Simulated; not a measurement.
# How much light SrWO₄ reflects

SrWO₄, tetragonal, space group I4₁/a (No. 88); a = 5.405 Å and c = 11.837 Å. The run used PBEsol and spin–orbit coupling, from independent transitions between the bands, on a mesh of 6 × 6 × 6 k-points with the bands interpolated in between, with Gaussian lines of 0.17 eV full width. The curve follows from the dielectric function for the field across the optic axis.

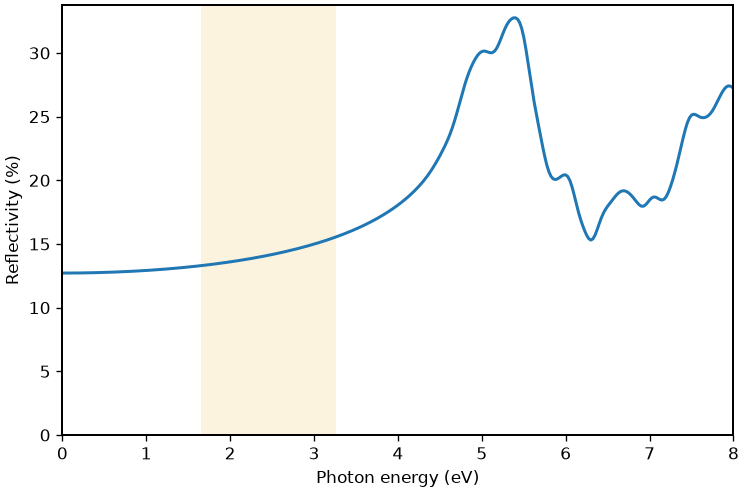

At normal incidence a surface in air reflects 13.6 % of light of 2.0 eV. In the range shown reflectivity peaks at 5.4 eV with 33 %. Visible light is shaded. All of it lies below the calculated gap, so a perfect crystal would be colourless at this level.

Excitons, which would raise the index near the gap, are left out. Local fields are left out too. PBEsol as a rule gives too small a gap, and with it too large a refractive index.

Run time: 10 min on 8 threads of Arm Neoverse V1, shared host (SCF, optical response and bands, PBEsol, spin-orbit, SrWO4, 12 atoms, k-mesh 5×5×5, cutoff 420 eV, dense mesh 6×6×6).
